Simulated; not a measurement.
# Run report: GdAlGe, single-point calculation (part 1 of 2)

System: GdAlGe (Cmcm, 18 atoms in the cell).
Method: DFT PBE, scalar-relativistic, plane waves, PAW, spin-polarised.

The structure derives from a Materials Project entry. It belongs to a series of runs on one base structure; here: all 6 sites taken by Gd. Figures and captions count atoms from 1; the log counts them from 0 in places.

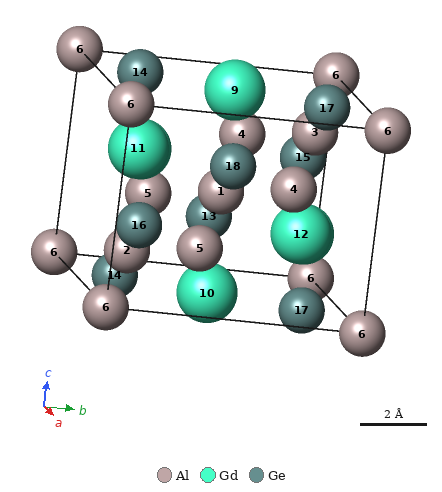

*The structure as given in the input (spheres-only view of the cell of the calculation, seen slightly off an axis; atoms are numbered from 1 in the order of the input). An atom can appear more than once, as a periodic image.*

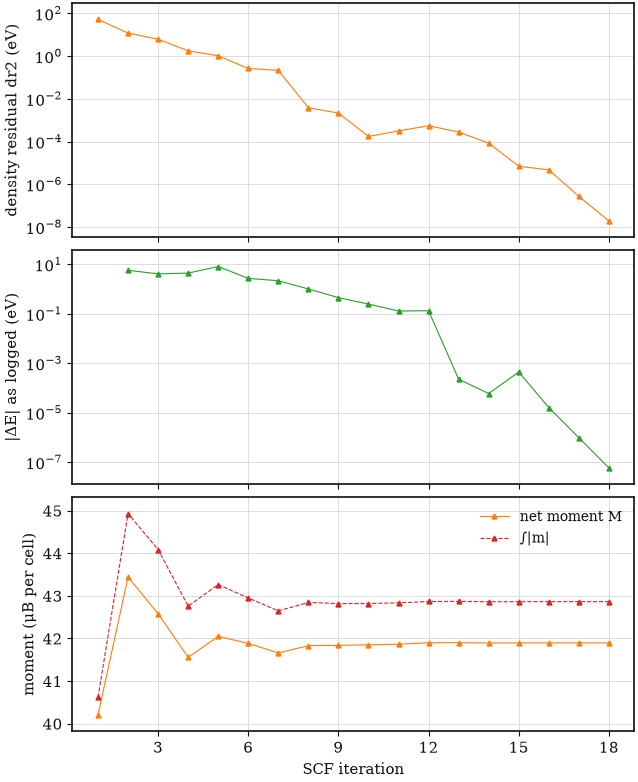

*Convergence of the self-consistent field: density residual dr2, size of the energy change and magnetic moment against the SCF iteration.*

The residual falls almost steadily, with no more than small rises. The net moment goes from 40.2 to 41.9 μB per cell.

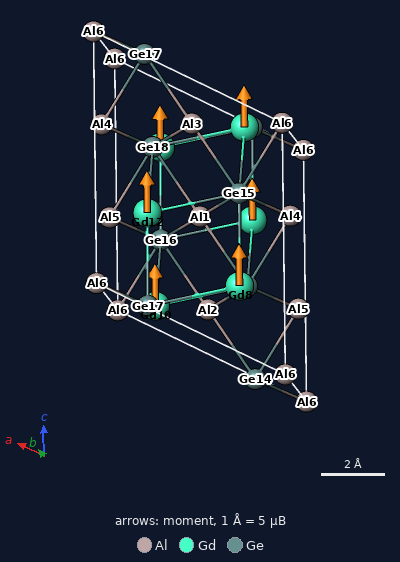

*Magnetic moments of the sites as orange arrows (ball-and-stick view of the cell of the calculation, seen at an oblique angle; atoms are numbered from 1 in the order of the input); small moments hardly show. The run is collinear, so the axis drawn is arbitrary.*

Site moments: all 6 Gd atoms (6.95 μB). They are counted near the atoms and needn't add up to the moment of the cell.

The input that produced these results follows, with the program's output.

Input file:
```yaml
crystal:
  lattice:
    - [-4.0861945043, 0.0, 5.8250047675]
    - [-6.1292917565, 5.286593987, 0.0]
    - [-6.1292917565, -5.286593987, 0.0]
  atoms:
    - { symbol: Al, position: [0.5, 0.5, 0.5] }
    - { symbol: Al, position: [0.5, 0.1666666667, 0.1666666667] }
    - { symbol: Al, position: [0.5, 0.8333333333, 0.8333333333] }
    - { symbol: Al, position: [0.0, 0.6666666667, 0.6666666667] }
    - { symbol: Al, position: [0.0, 0.3333333333, 0.3333333333] }
    - { symbol: Al, position: [0.0, 1.0, 1.0] }
    - { symbol: Gd, position: [0.25, 0.2277640838, 0.6055692495], spin: 7.65 }
    - { symbol: Gd, position: [0.25, 0.8944307505, 0.2722359162], spin: 7.65 }
    - { symbol: Gd, position: [0.25, 0.5610974172, 0.9389025828], spin: 7.65 }
    - { symbol: Gd, position: [0.75, 0.4389025828, 0.0610974172], spin: 7.65 }
    - { symbol: Gd, position: [0.75, 0.1055692495, 0.7277640838], spin: 7.65 }
    - { symbol: Gd, position: [0.75, 0.7722359162, 0.3944307505], spin: 7.65 }
    - { symbol: Ge, position: [0.25, 0.5215778658, 0.3117554675] }
    - { symbol: Ge, position: [0.25, 0.1882445325, 0.9784221342] }
    - { symbol: Ge, position: [0.25, 0.8549111991, 0.6450888009] }
    - { symbol: Ge, position: [0.75, 0.1450888009, 0.3549111991] }
    - { symbol: Ge, position: [0.75, 0.8117554675, 0.0215778658] }
    - { symbol: Ge, position: [0.75, 0.4784221342, 0.6882445325] }
basis:
  ecutwfc: 420
kpoints:
  mp_grid: { grid: [4, 4, 4] }
hamiltonian:
  xc: pbe
scf:
  occupations: { method: gaussian, width: 0.05 }
  lower_state_search: "off"
output:
  forces: true
  stress: true
  eigenvalues: true
  populations: true
magnetization:
  spin_polarized: true
```

Run as:
```bash
dft run input.yaml --threads 8 --pin off --max-ram 14336MiB --backend cpu --events-out ev --progress --plain --runs-dir out
```

Output:
```
Gd: projections on atomic orbitals take those of the free atom [Kr 4d10] 4f7 5s2 5p6 5d1 6s2, of charge +0.00 (hamiltonian.pseudopotentials.projection_atoms); the dataset's partial waves leave at most 2.5e-4 of an orbital's norm unspanned inside its sphere
Engine: dft, x86_64-unknown-linux-gnu
Pseudopotentials: kind: paw
Pseudopotential: Al, paw, valence charge 3, recommended cutoff 420 eV (normal), Al.paw
Pseudopotential: Gd, paw, valence charge 18, recommended cutoff 420 eV (normal), Gd.paw
Pseudopotential: Ge, paw, valence charge 14, recommended cutoff 420 eV (normal), Ge.paw
Functional definition: PBE
  parameter kappa = 0.804
  parameter beta = 0.06672455060314922
  exchange = pbe_x(kappa = kappa, mu = beta*pi^2/3)
  correlation = pbe_c(beta = beta)
Crystal: 18 atoms, lattice volume = 377.496 Å³
Basis set: ecut = 420 eV, 7389 PW (Γ), exchange–correlation on 96×120×120 points (8 copies of the dense FFT grid, shifted against one another)
Bands: 154, of which v1, the nominal top of the filled ones, is band 105 counted from 1 (104 counted from 0)
Symmetry: 12 space group operations
Space group: Cmcm (ITA 63), of the structure as read, at distance tolerance 7.2e-5 Å
Magnetic group: BNS 63.457 (UNI 555), of the structure as read, at distance tolerance 7.2e-5 Å
k-points: 24 of 64
Non-local potential: Al, projectors of the file, l = 0: 2, l = 1: 2, l = 2: 1
Non-local potential: Gd, projectors of the file, l = 0: 3, l = 1: 2, l = 2: 2, l = 3: 3
Non-local potential: Ge, projectors of the file, l = 0: 2, l = 1: 2, l = 2: 3, l = 3: 1
PAW form: soft (Blöchl's): semilocal exchange-correlation on the pseudo side does not see the compensation charge
PAW one-centre angular grid: Al, 110 points (default); XC on 64 Gauss nodes
PAW one-centre angular grid: Gd, 590 points (default); XC on 64 Gauss nodes
PAW one-centre angular grid: Ge, 590 points (default); XC on 64 Gauss nodes
Initial density: superposition of atomic densities (chi_scale 0.1, normalization cell, long waves kept (reshape's long-wave potential 0.00 eV rms))
Starting moments: Σ|m| = 45.9 μB on 6 of 18 sites
Initial wavefunctions: pseudopotential atomic-orbital guess
Functional: x = pbe(κ = 0.804, μ = 0.2195149727645171), c = pbe(β = 0.06672455060314922)
SCF iter   1: F=—  HF=-84987.896463 eV  |F-HF|=—  |Δ(HF+E_count)|=         —  Δρ=1.64e-1 (↑1.64e-1 ↓1.11e-1)  dr2=5.21e1  dr2_m=6.10e1  M=40.204 μB ∫|m|=40.618 μB  β_m=0.26  ethr=3.10e-3  ⟨swp⟩=6.1  Hψ=28215  notcnv=0  defer=26
Mixer restart at iter 1: flushing history
preconditioner: auto → Kerker (q_TF=auto, 2.474 Å⁻¹)  [metal: Δε(μ)=0.003 eV  Ē_g=13.611 eV  σ=0.050 eV  W_gap=0.03  n_scr=92 (ndim 8)  ℏωp=26.9 eV  f_vac=0.000  D(μ)=57.58/eV (n_scr^D=920)]
spin=Collinear: Kerker preconditioning applied to the charge; magnetization (m = ρ↑ − ρ↓) channel mixes plain (no charge-response kernel on spin).
SCF iter   2: F=—  HF=-84993.621505 eV  |F-HF|=—  |Δ(HF+E_count)|=    5.73e0  Δρ=1.69e-1 (↑1.12e-1 ↓1.69e-1)  dr2=1.20e1  dr2_m=6.74e1  M=43.441 μB ∫|m|=44.932 μB  β_m=0.47  ethr=3.10e-3  ⟨swp⟩=3.8  Hψ=16614  notcnv=0  defer=1075
Mixer restart at iter 2: flushing history
SCF iter   3: F=—  HF=-84989.508546 eV  |F-HF|=—  |Δ(HF+E_count)|=    4.11e0  Δρ=9.72e-2 (↑6.19e-2 ↓9.72e-2)  dr2=6.16e0  dr2_m=2.13e1  M=42.582 μB ∫|m|=44.086 μB  β_m=1.00  ethr=3.10e-3  ⟨swp⟩=2.7  Hψ=15925  notcnv=0  defer=1037
SCF iter   4: F=—  HF=-84985.089328 eV  |F-HF|=—  |Δ(HF+E_count)|=    4.42e0  Δρ=1.11e-2 (↑7.57e-3 ↓1.11e-2)  dr2=1.77e0  dr2_m=5.44e-2  M=41.556 μB ∫|m|=42.759 μB  β_m=0.30  ethr=2.93e-3  ⟨swp⟩=2.6  Hψ=14776  notcnv=0  defer=1047
SCF iter   5: F=—  HF=-84993.239941 eV  |F-HF|=—  |Δ(HF+E_count)|=    8.15e0  Δρ=1.61e-2 (↑3.93e-3 ↓1.61e-2)  dr2=1.04e0  dr2_m=2.80e-1  M=42.049 μB ∫|m|=43.265 μB  β_m=1.00  ethr=8.42e-4  ⟨swp⟩=3.5  Hψ=15281  notcnv=0  defer=1065
SCF iter   6: F=—  HF=-84995.943841 eV  |F-HF|=—  |Δ(HF+E_count)|=    2.70e0  Δρ=3.71e-3 (↑3.71e-3 ↓3.30e-3)  dr2=2.65e-1  dr2_m=9.96e-4  M=41.885 μB ∫|m|=42.951 μB  β_m=0.30  ethr=4.97e-4  ⟨swp⟩=2.2  Hψ=12136  notcnv=0  defer=1069
SCF iter   7: F=—  HF=-84998.116801 eV  |F-HF|=—  |Δ(HF+E_count)|=    2.17e0  Δρ=5.37e-3 (↑2.38e-3 ↓5.37e-3)  dr2=2.15e-1  dr2_m=1.04e-2  M=41.659 μB ∫|m|=42.647 μB  β_m=0.30  ethr=1.26e-4  ⟨swp⟩=3.1  Hψ=14959  notcnv=0  defer=1072
SCF iter   8: F=—  HF=-84999.130667 eV  |F-HF|=—  |Δ(HF+E_count)|=    1.01e0  Δρ=2.51e-3 (↑2.51e-3 ↓1.75e-3)  dr2=3.85e-3  dr2_m=1.45e-2  M=41.832 μB ∫|m|=42.846 μB  β_m=1.00  ethr=1.03e-4  ⟨swp⟩=2.5  Hψ=13724  notcnv=0  defer=1072
SCF iter   9: F=—  HF=-84999.581973 eV  |F-HF|=—  |Δ(HF+E_count)|=   4.51e-1  Δρ=6.96e-4 (↑6.96e-4 ↓3.33e-4)  dr2=2.17e-3  dr2_m=4.30e-4  M=41.838 μB ∫|m|=42.819 μB  β_m=1.00  ethr=1.83e-6  ⟨swp⟩=2.0  Hψ=12814  notcnv=0  defer=1072
SCF iter  10: F=—  HF=-84999.828841 eV  |F-HF|=—  |Δ(HF+E_count)|=   2.47e-1  Δρ=1.62e-4 (↑1.62e-4 ↓1.57e-4)  dr2=1.74e-4  dr2_m=5.17e-5  M=41.851 μB ∫|m|=42.820 μB  β_m=0.30  ethr=1.03e-6  ⟨swp⟩=2.0  Hψ=12482  notcnv=0  defer=1072
Mixer restart at iter 10: flushing history
spin-set hold released at iteration 10 (site moments contracting): the magnetisation degrees of freedom join the quasi-Newton model from the next iteration; the mixer history was flushed
SCF iter  11: F=—  HF=-84999.958364 eV  |F-HF|=—  |Δ(HF+E_count)|=   1.30e-1  Δρ=3.15e-4 (↑1.53e-4 ↓3.15e-4)  dr2=3.16e-4  dr2_m=1.17e-4  M=41.866 μB ∫|m|=42.836 μB  β_m=0.65  ethr=8.27e-8  ⟨swp⟩=2.0  Hψ=13225  notcnv=0  defer=1072
SCF iter  12: F=—  HF=-85000.091854 eV  |F-HF|=—  |Δ(HF+E_count)|=   1.33e-1  Δρ=2.40e-4 (↑1.34e-4 ↓2.40e-4)  dr2=5.51e-4  dr2_m=2.38e-5  M=41.899 μB ∫|m|=42.868 μB  β_m=0.79  ethr=8.27e-8  ⟨swp⟩=3.1  Hψ=16950  notcnv=0  defer=1068
SCF iter  13: F=—  HF=-85000.091625 eV  |F-HF|=—  |Δ(HF+E_count)|=   2.28e-4  Δρ=1.40e-4 (↑1.28e-4 ↓1.40e-4)  dr2=2.80e-4  dr2_m=1.92e-6  M=41.902 μB ∫|m|=42.871 μB  β_m=0.73  ethr=8.27e-8  ⟨swp⟩=2.0  Hψ=12375  notcnv=0  defer=1068
SCF iter  14: F=—  HF=-85000.091565 eV  |F-HF|=—  |Δ(HF+E_count)|=   6.01e-5  Δρ=1.38e-4 (↑3.95e-5 ↓1.38e-4)  dr2=8.49e-5  dr2_m=1.04e-5  M=41.894 μB ∫|m|=42.862 μB  β_m=0.57  ethr=8.27e-8  ⟨swp⟩=2.0  Hψ=11394  notcnv=0  defer=1068
SCF iter  15: F=—  HF=-85000.091120 eV  |F-HF|=—  |Δ(HF+E_count)|=   4.46e-4  Δρ=4.96e-5 (↑1.83e-5 ↓4.96e-5)  dr2=7.01e-6  dr2_m=2.19e-6  M=41.896 μB ∫|m|=42.864 μB  β_m=0.65  ethr=4.04e-8  ⟨swp⟩=2.0  Hψ=7892  notcnv=0  defer=1068
SCF iter  16: F=—  HF=-85000.091136 eV  |F-HF|=—  |Δ(HF+E_count)|=   1.63e-5  Δρ=3.49e-5 (↑8.25e-6 ↓3.49e-5)  dr2=4.77e-6  dr2_m=9.25e-7  M=41.896 μB ∫|m|=42.864 μB  β_m=0.82  ethr=3.34e-9  ⟨swp⟩=2.0  Hψ=10809  notcnv=0  defer=1068
SCF iter  17: F=—  HF=-85000.091137 eV  |F-HF|=—  |Δ(HF+E_count)|=   9.86e-7  Δρ=5.42e-6 (↑2.55e-6 ↓5.42e-6)  dr2=2.71e-7  dr2_m=1.03e-8  M=41.896 μB ∫|m|=42.864 μB  β_m=0.91  ethr=2.27e-9  ⟨swp⟩=2.0  Hψ=11369  notcnv=0  defer=1068
SCF iter  18: F=-85000.091137 eV  HF=-85000.091137 eV  |F-HF|=1.17e-8  |Δ(HF+E_count)|=   5.92e-8  Δρ=1.23e-6 (↑6.08e-7 ↓1.23e-6)  dr2=1.94e-8  dr2_m=6.51e-10  M=41.896 μB ∫|m|=42.864 μB  ethr=4.76e-11  ⟨swp⟩=12.6  Hψ=35343  notcnv=0
SCF 1 converged in 18 iterations: F = -85000.091137 eV  dr2 = 1.94e-8
  greatest PAW one-centre occupation: 0.999 electrons in one spin orbital (limit 2), on the Gd atom at site 11 (counted from 0), in its partial waves of l = 0
SCF converged after 18 iterations
Magnetization: 41.8962 μB (125.9481 up, 84.0519 down)
Absolute magnetization: 42.8604 μB (∫|ρ↑−ρ↓|, with the PAW one-centre terms)
Spin contamination: 0.2219 ħ² per cell (⟨S²⟩ above its minimum at these occupations)
Per-site moments (μB) at R_I (Å): [(-0.027230459950069213, 1.1315845848305717), (-0.027230459950069338, 1.1315845848305717), (-0.027230459950069123, 1.131584584830572), (-0.027230459950068498, 1.1315845848305717), (-0.027230459950068182, 1.1315845848305714), (-0.02723045995006795, 1.1315845848305712), (6.9493048203083605, 1.2324603579418845), (6.949304820308361, 1.2324603579418838), (6.9493048203083605, 1.232460357941884), (6.949304820308361, 1.2324603579418847), (6.9493048203083605, 1.2324603579418845), (6.949304820308363, 1.2324603579418842), (-0.029986525248636403, 1.1315845848305714), (-0.02998652524863607, 1.1315845848305717), (-0.02998652524863616, 1.131584584830572), (-0.029986525248638443, 1.1315845848305717), (-0.0299865252486377, 1.1315845848305712), (-0.029986525248637846, 1.1315845848305717)]
Free energy (F): -85000.091137 eV
Harris-Foulkes:  -85000.091137 eV  (|F-HF|=1.17e-8)
Internal energy: -85000.084539 eV  (E = F + TS)
E sigma→0 (E₀):  -85000.087838 eV
Entropy (-TS):   -0.006598 eV (-0.367 meV/atom)
Fermi energy:    11.777871 eV
--- Per-component energies (eV) ---
  E_band       = -668.918179
  E_kinetic    = 3232.093174
  E_local      = -27550.085338  (includes V_loc(G=0)·N_el)
  E_nonlocal   = 4302.258039
  E_hartree    = 11977.367754
  E_xc         = -2099.764717
  E_vxc        = -2090.539018  (∫ρ·V_xc dr)
  E_paw        = -53616.513145  (= ΣΔE_a)
  E_vpaw       = -2517.394294  (= ΣTr[D̂ρ^β])
  E_aug_tail   = 0.001804  (compensation charges beyond the density's cutoff)
  E_ewald      = -21245.442110
  E_smearing   = -0.006598  (= −TS)
  E_closure    = -0.000000  (closes the sum)
  Σ components = -85000.091137   (vs F -85000.091137, Δ=0.00e0)
```

The PBE single point behind this (18 atoms in its input) took 30 s of wall time on 8 threads of Intel Xeon 6975P-C (Granite Rapids), with a peak memory of 3.6 GiB. The host was shared, and the program was a development build.
